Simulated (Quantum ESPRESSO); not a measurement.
# How volume moves the moments of MnSe

Aim: follow moments and order energies of MnSe with volume.

Main program and level: Quantum ESPRESSO 7.5; PBEsol with U = 4 eV on Mn d (ortho-atomic projectors); plane waves with GBRV 1.5 PBEsol potentials, no spin-orbit coupling.

The database entry behind the starting cell differs from later determinations by our own check (about 0.4 % short), so it need not match the best structure at ambient conditions.

### 1. Starting point

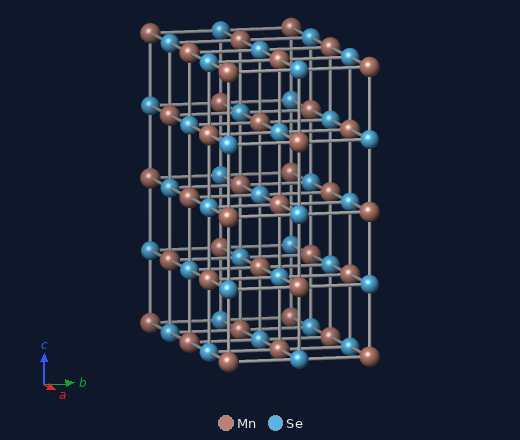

Start, viewed slightly off an axis; manganese pink, selenium blue. 2×1×2 cells are drawn. This picture shows the conventional cell, with its axes. Some periodic images of atoms are drawn too.

The cell comes from the Crystallography Open Database.

### 2. Volume 0.8, ferro +

All lengths scale alike; the factor is that of the volume. Atoms keep their fractional places. Seeded atoms are those given a starting moment.

pw.in

```
&CONTROL
  calculation = 'scf'
  prefix = 'pwscf'
  outdir = './tmp'
  pseudo_dir = './pseudo'
  disk_io = 'nowf'
  tprnfor = .true.
  tstress = .true.
/
&SYSTEM
  ibrav = 0
  nat = 2
  ntyp = 2
  ecutwfc = 40
  ecutrho = 280
  nbnd = 19
  occupations = 'smearing'
  smearing = 'fd'
  degauss = 0.00999582
  nspin = 2
  starting_magnetization(1) = 0.3
  starting_magnetization(2) = 0
/
&ELECTRONS
  conv_thr = 4d-09
  electron_maxstep = 150
  mixing_beta = 0.3
/
ATOMIC_SPECIES
Mn     54.9380 mn_pbesol_v1.5.uspp.F.UPF
Se     78.9710 se_pbesol_v1.uspp.F.UPF
CELL_PARAMETERS angstrom
   0.0000000000    2.5250243255    2.5250243255
   2.5250243255    0.0000000000    2.5250243255
   2.5250243255    2.5250243255    0.0000000000
ATOMIC_POSITIONS crystal
Mn      0.0000000000    0.0000000000    0.0000000000
Se      0.5000000000    0.5000000000    0.5000000000
K_POINTS automatic
8 8 8 0 0 0
HUBBARD {ortho-atomic}
U Mn-3d 4.0000
```

Launch:

```bash
$ OMP_NUM_THREADS=1 mpirun -n 2 pw.x -nk 2 -in pw.in > pw.out
```

The log of the run:

```text
Program PWSCF v.7.5 starts

     Message from routine setup:
     using ibrav=0 with symmetry is DISCOURAGED, use correct ibrav instead

     K-points division:     npool     =       2
     Subspace diagonalization in iterative solution of the eigenvalue problem:

     bravais-lattice index     =            0
     lattice parameter (alat)  =       6.7481  a.u.
     unit-cell volume          =     217.2818 (a.u.)^3
     number of atoms/cell      =            2
     number of atomic types    =            2
     number of electrons       =        21.00
     number of Kohn-Sham states=           19
     kinetic-energy cutoff     =      40.0000  Ry
     charge density cutoff     =     280.0000  Ry
     scf convergence threshold =      4.0E-09
     mixing beta               =       0.3000
     number of iterations used =            8  plain     mixing
     Exchange-correlation= SLA  PW   PSX  PSC
                           (   1   4  10   8   0   0   0)
     Hubbard projectors: ortho-atomic
     Hubbard parameters of DFT+U (Dudarev formulation) in eV:
     U(Mn-3d) =  4.0000

     Internal variables: lda_plus_u =T, lda_plus_u_kind = 0

     Internal variables: orbital_resolved =F, hub_pot_fix =F, apply_U = F

     celldm(1)=   6.748068  celldm(2)=   0.000000  celldm(3)=   0.000000
     celldm(4)=   0.000000  celldm(5)=   0.000000  celldm(6)=   0.000000

     crystal axes: (cart. coord. in units of alat)
               a(1) = (   0.000000   0.707107   0.707107 )
               a(2) = (   0.707107   0.000000   0.707107 )
               a(3) = (   0.707107   0.707107   0.000000 )

     reciprocal axes: (cart. coord. in units 2 pi/alat)
               b(1) = ( -0.707107  0.707107  0.707107 )
               b(2) = (  0.707107 -0.707107  0.707107 )
               b(3) = (  0.707107  0.707107 -0.707107 )

     PseudoPot. # 1 for Mn read from file:
     mn_pbesol_v1.5.uspp.F.UPF
     Pseudo is Ultrasoft + core correction, Zval = 15.0

     PseudoPot. # 2 for Se read from file:
     se_pbesol_v1.uspp.F.UPF
     Pseudo is Ultrasoft + core correction, Zval =  6.0

     atomic species   valence    mass     pseudopotential
     Mn               15.00    54.93800     Mn( 1.00)
     Se                6.00    78.97100     Se( 1.00)

     Starting magnetic structure
     atomic species   magnetization
     Mn              0.300
     Se              0.000

     48 Sym. Ops., with inversion, found

   Cartesian axes

     site n.     atom                  positions (alat units)
         1        Mn     tau(   1) = (   0.0000000   0.0000000   0.0000000  )
         2        Se     tau(   2) = (   0.7071068   0.7071068   0.7071068  )

     number of k points=    29  Fermi-Dirac smearing, width (Ry)=  0.0100
                       cart. coord. in units 2pi/alat
        k(    1) = (   0.0000000   0.0000000   0.0000000), wk =   0.0019531
        k(    2) = (   0.0883883   0.0883883  -0.0883883), wk =   0.0156250
        k(    3) = (   0.1767767   0.1767767  -0.1767767), wk =   0.0156250
        k(    4) = (   0.2651650   0.2651650  -0.2651650), wk =   0.0156250
        k(    5) = (  -0.3535534  -0.3535534   0.3535534), wk =   0.0078125
        [... 24 further k-points ...]

     Dense  grid:    17153 G-vectors     FFT dimensions: (  36,  36,  36)

     Smooth grid:     7391 G-vectors     FFT dimensions: (  27,  27,  27)

     Check: negative core charge=   -0.000029
     Generating pointlists ...
     new r_m :   0.2917 (alat units)  1.9683 (a.u.) for type    1
     new r_m :   0.2917 (alat units)  1.9683 (a.u.) for type    2

     Initial potential from superposition of free atoms

     starting charge      20.4999, renormalised to      21.0000

     STARTING HUBBARD OCCUPATIONS:

     =================== HUBBARD OCCUPATIONS ===================
     ------------------------ ATOM    1 ------------------------
     Tr[ns(  1)] (up, down, total) =   5.00000  0.00000  5.00000
     Atomic magnetic moment for atom   1 =   5.00000
     [... lines left out ...]
     Number of occupied Hubbard levels =    5.0000

     Atomic wfc used for Hubbard projectors are orthogonalized

     Starting wfcs are   17 randomized atomic wfcs +    2 random wfcs

     Self-consistent Calculation

     iteration #  1     ecut=    40.00 Ry     beta= 0.30
     Davidson diagonalization with overlap
     ethr =  1.00E-02,  avg # of iterations =  5.1

     =================== HUBBARD OCCUPATIONS ===================
     ------------------------ ATOM    1 ------------------------
     Tr[ns(  1)] (up, down, total) =   4.79695  0.26520  5.06214
     Atomic magnetic moment for atom   1 =   4.53175
     [... lines left out ...]
     Number of occupied Hubbard levels =    5.0621

     total energy              =    -254.22387030 Ry
     estimated scf accuracy    <       0.46453366 Ry

     total magnetization       =     4.82 Bohr mag/cell
     absolute magnetization    =     4.82 Bohr mag/cell

     iteration #  2     ecut=    40.00 Ry     beta= 0.30
     Davidson diagonalization with overlap
     ethr =  2.21E-03,  avg # of iterations =  1.7

     total energy              =    -254.31031718 Ry
     estimated scf accuracy    <       0.01565301 Ry

     total magnetization       =     4.83 Bohr mag/cell
     absolute magnetization    =     4.83 Bohr mag/cell

     [... further iterations left out ...]

     iteration # 10     ecut=    40.00 Ry     beta= 0.30
     Davidson diagonalization with overlap
     ethr =  5.04E-10,  avg # of iterations =  4.2

     negative rho (up, down):  0.000E+00 4.779E-04

     total energy              =    -254.31715376 Ry
     estimated scf accuracy    <          5.8E-09 Ry

     total magnetization       =     4.84 Bohr mag/cell
     absolute magnetization    =     4.84 Bohr mag/cell

     iteration # 11     ecut=    40.00 Ry     beta= 0.30
     Davidson diagonalization with overlap
     ethr =  2.75E-11,  avg # of iterations =  3.5

     negative rho (up, down):  0.000E+00 4.777E-04

     Magnetic moment per site  (integrated on atomic sphere of radius R)
     atom   1 (R=0.292)  charge= 13.1987  magn=  4.3051
     atom   2 (R=0.292)  charge=  4.0108  magn=  0.1109

     End of self-consistent calculation

     =================== HUBBARD OCCUPATIONS ===================
     ------------------------ ATOM    1 ------------------------
     Tr[ns(  1)] (up, down, total) =   4.93836  0.43146  5.36982
     Atomic magnetic moment for atom   1 =   4.50691
     [... lines left out ...]
     Number of occupied Hubbard levels =    5.3698

     [... lines left out ...]
     the Fermi energy is    13.5175 ev

!    total energy              =    -254.31715377 Ry
     estimated scf accuracy    <          1.0E-09 Ry
     smearing contrib. (-TS)   =      -0.00193557 Ry
     internal energy E=F+TS    =    -254.31521820 Ry

     The total energy is F=E-TS. E is the sum of the following terms:
     one-electron contribution =    -123.84504492 Ry
     hartree contribution      =      71.61316211 Ry
     xc contribution           =     -56.20209711 Ry
     ewald contribution        =    -145.94681308 Ry
     Hubbard energy            =       0.06557481 Ry

     total magnetization       =     4.84 Bohr mag/cell
     absolute magnetization    =     4.84 Bohr mag/cell

     convergence has been achieved in  11 iterations

     negative rho (up, down):  0.000E+00 4.777E-04

     Forces acting on atoms (cartesian axes, Ry/au):

     atom    1 type  1   force =    -0.00000000   -0.00000000    0.00000000
     atom    2 type  2   force =     0.00000000    0.00000000    0.00000000

     Total force =     0.000000     Total SCF correction =     0.000000

     Computing stress (Cartesian axis) and pressure

     negative rho (up, down):  0.000E+00 4.777E-04
          total   stress  (Ry/bohr**3)                   (kbar)     P=      271.13
   0.00184311   0.00000000   0.00000000          271.13        0.00        0.00
   0.00000000   0.00184311   0.00000000            0.00      271.13        0.00
   0.00000000   0.00000000   0.00184311            0.00        0.00      271.13

=------------------------------------------------------------------------------=
   JOB DONE.
=------------------------------------------------------------------------------=
```

Elapsed: 8.9 s, on 2 MPI ranks of Intel Xeon 6975P-C (Granite Rapids), shared host; peak memory 0.21 GiB.

Spin moment in the atom's sphere by atom:

```tsv
atom	spin moment in the atom's sphere (μB)
Mn1	4.31
Se2	0.11
```

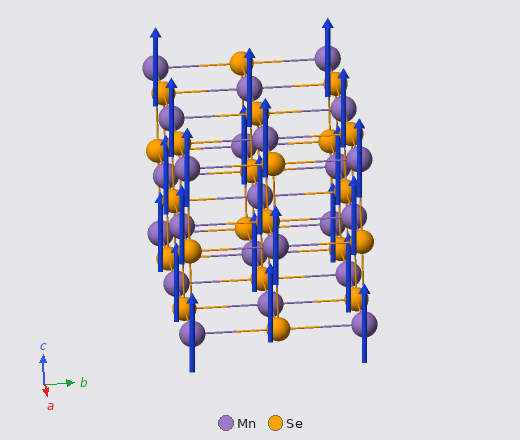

Spin moment in the atom's sphere as arrows, the longest 4.31 μB. Up and down stand for the sign. Arrows give size and sign along the axis of quantisation, drawn up and down the page. 2×1×1 conventional cells are drawn. Some periodic images of atoms are drawn too.

Numbers from this step:

* smearing term TS: 0.02633 eV
* pressure: 27.11 GPa
* magnetization: 4.843 μB
* absolute magnetization: 4.843 μB
* final state: ferromagnetic

### 3. Volume 0.8, antiferro q=(0,1/2,1/2) +-

The wavevector q is in fractions of the reciprocal vectors of the crystal's primitive cell, as the cells of these inputs are built from it; moments change sign between cells as cos(2π q·R).

pw.in

```
&CONTROL
  calculation = 'scf'
  prefix = 'pwscf'
  outdir = './tmp'
  pseudo_dir = './pseudo'
  disk_io = 'nowf'
  tprnfor = .true.
  tstress = .true.
/
&SYSTEM
  ibrav = 0
  nat = 4
  ntyp = 3
  ecutwfc = 40
  ecutrho = 280
  nbnd = 30
  occupations = 'smearing'
  smearing = 'fd'
  degauss = 0.00999582
  nspin = 2
  starting_magnetization(1) = 0.3
  starting_magnetization(2) = -0.3
  starting_magnetization(3) = 0
/
&ELECTRONS
  conv_thr = 8d-09
  electron_maxstep = 150
  mixing_beta = 0.3
/
ATOMIC_SPECIES
Mn1    54.9380 mn_pbesol_v1.5.uspp.F.UPF
Mn2    54.9380 mn_pbesol_v1.5.uspp.F.UPF
Se     78.9710 se_pbesol_v1.uspp.F.UPF
CELL_PARAMETERS angstrom
   0.0000000000    2.5250243255    2.5250243255
   5.0500486510    0.0000000000    5.0500486510
   5.0500486510    2.5250243255    2.5250243255
ATOMIC_POSITIONS crystal
Mn1     0.0000000000    0.0000000000    0.0000000000
Mn2     0.0000000000    0.5000000000    0.0000000000
Se      0.5000000000    0.0000000000    0.5000000000
Se      0.5000000000    0.5000000000    0.5000000000
K_POINTS automatic
8 4 8 0 0 0
HUBBARD {ortho-atomic}
U Mn1-3d 4.0000
U Mn2-3d 4.0000
```

The log of the run:

```text
     [... lines left out ...]
Program PWSCF v.7.5 starts
     [... lines left out ...]
     number of atoms/cell      =            4
     [... lines left out ...]
     number of electrons       =        42.00
     number of Kohn-Sham states=           30
     kinetic-energy cutoff     =      40.0000  Ry
     charge density cutoff     =     280.0000  Ry
     scf convergence threshold =      8.0E-09
     [... lines left out ...]
     16 Sym. Ops., with inversion, found
     [... lines left out ...]
     number of k points=    39  Fermi-Dirac smearing, width (Ry)=  0.0100
     [... lines left out ...]
     iteration # 11     ecut=    40.00 Ry     beta= 0.30
     [... lines left out ...]
     Magnetic moment per site  (integrated on atomic sphere of radius R)
     atom   1 (R=0.292)  charge= 13.1980  magn=  4.2844
     atom   2 (R=0.292)  charge= 13.1980  magn= -4.2844
     atom   3 (R=0.292)  charge=  4.0176  magn= -0.0444
     atom   4 (R=0.292)  charge=  4.0176  magn=  0.0444
     [... lines left out ...]
     Tr[ns(  1)] (up, down, total) =   4.94043  0.42235  5.36278
     [... lines left out ...]
     Tr[ns(  2)] (up, down, total) =   0.42235  4.94043  5.36278
     [... lines left out ...]
     the Fermi energy is    13.6148 ev
!    total energy              =    -508.63894224 Ry
     estimated scf accuracy    <          5.8E-09 Ry
     smearing contrib. (-TS)   =      -0.00187883 Ry
     [... lines left out ...]
     total magnetization       =     0.00 Bohr mag/cell
     absolute magnetization    =     9.38 Bohr mag/cell
     convergence has been achieved in  11 iterations
     [... lines left out ...]
     Total force =     0.000000     Total SCF correction =     0.000000
     [... lines left out ...]
          total   stress  (Ry/bohr**3)                   (kbar)     P=      272.29
     [... lines left out ...]
```

Elapsed: 64 s, on 2 MPI ranks; peak memory 0.36 GiB; 2.1 min of CPU time.

Spin moment in the atom's sphere by atom:

```tsv
atom	spin moment in the atom's sphere (μB)
Mn1	4.28
Mn2	-4.28
Se3	-0.04
Se4	0.04
```

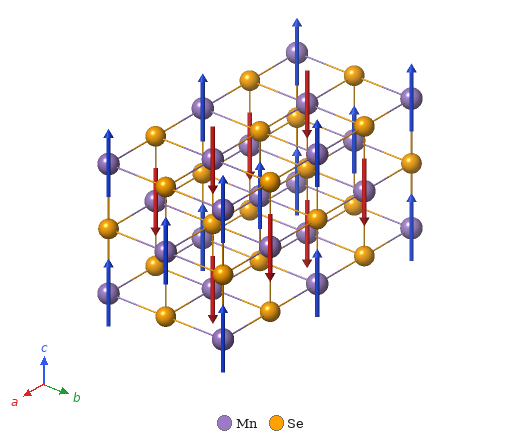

Spin moment in the atom's sphere as arrows, the longest 4.28 μB. Up and down stand for the sign. Arrows give size and sign along the axis of quantisation, drawn up and down the page. The two directions have two colours. 2×1×1 conventional cells are drawn. Some periodic images of atoms are drawn too.

This step gave:

| Item | Value |
| --- | --- |
| smearing term TS | 0.02556 eV |
| pressure | 27.23 GPa |
| magnetization | 0 μB |
| absolute magnetization | 9.38 μB |
| final state | antiferromagnetic |

### 4. Volume 0.8, no spin polarisation

pw.in

```
&CONTROL
  calculation = 'scf'
  prefix = 'pwscf'
  outdir = './tmp'
  pseudo_dir = './pseudo'
  disk_io = 'nowf'
  tprnfor = .true.
  tstress = .true.
/
&SYSTEM
  ibrav = 0
  nat = 2
  ntyp = 2
  ecutwfc = 40
  ecutrho = 280
  nbnd = 17
  occupations = 'smearing'
  smearing = 'fd'
  degauss = 0.00999582
/
&ELECTRONS
  conv_thr = 4d-09
  electron_maxstep = 150
  mixing_beta = 0.3
/
ATOMIC_SPECIES
Mn     54.9380 mn_pbesol_v1.5.uspp.F.UPF
Se     78.9710 se_pbesol_v1.uspp.F.UPF
CELL_PARAMETERS angstrom
   0.0000000000    2.5250243255    2.5250243255
   2.5250243255    0.0000000000    2.5250243255
   2.5250243255    2.5250243255    0.0000000000
ATOMIC_POSITIONS crystal
Mn      0.0000000000    0.0000000000    0.0000000000
Se      0.5000000000    0.5000000000    0.5000000000
K_POINTS automatic
8 8 8 0 0 0
HUBBARD {ortho-atomic}
U Mn-3d 4.0000
```

The log of the run:

```text
     [... lines left out ...]
Program PWSCF v.7.5 starts
     [... lines left out ...]
     number of atoms/cell      =            2
     [... lines left out ...]
     number of electrons       =        21.00
     number of Kohn-Sham states=           17
     kinetic-energy cutoff     =      40.0000  Ry
     charge density cutoff     =     280.0000  Ry
     scf convergence threshold =      4.0E-09
     [... lines left out ...]
     48 Sym. Ops., with inversion, found
     [... lines left out ...]
     number of k points=    29  Fermi-Dirac smearing, width (Ry)=  0.0100
     [... lines left out ...]
     iteration # 14     ecut=    40.00 Ry     beta= 0.30
     [... lines left out ...]
     Tr[ns(  1)] =   5.90179
     [... lines left out ...]
     the Fermi energy is    11.4549 ev
!    total energy              =    -254.06142941 Ry
     estimated scf accuracy    <          1.4E-09 Ry
     smearing contrib. (-TS)   =      -0.01747382 Ry
     [... lines left out ...]
     convergence has been achieved in  14 iterations
     [... lines left out ...]
     Total force =     0.000000     Total SCF correction =     0.000000
     [... lines left out ...]
          total   stress  (Ry/bohr**3)                   (kbar)     P=      -23.99
     [... lines left out ...]
```

Elapsed: 6.6 s, on 2 MPI ranks; peak memory 0.19 GiB; 13 s of CPU time.

This step gave:

```yaml
smearing_term_ts: 0.2377 eV
pressure: -2.399 GPa
final_state: non-magnetic (no spin polarisation)
```

(Continued in part 2 of 2.)

[Logs and program files are shortened in this print: banners, set-up blocks, solver, clock and traceback lines can be left out without a mark of their own.]

[Logs are printed without paths, hosts, clocks, repeated set-up lines and the standing remarks that a program may print on its own settings, such as how far it seeks lower states.]

[Hosts, paths, dates, database ids (printed as entryN), source tags and the programs' standing remarks are cut or masked in the printed files.]

[Where a cell is said to come from a database of computed structures, the database is the Materials Project.]
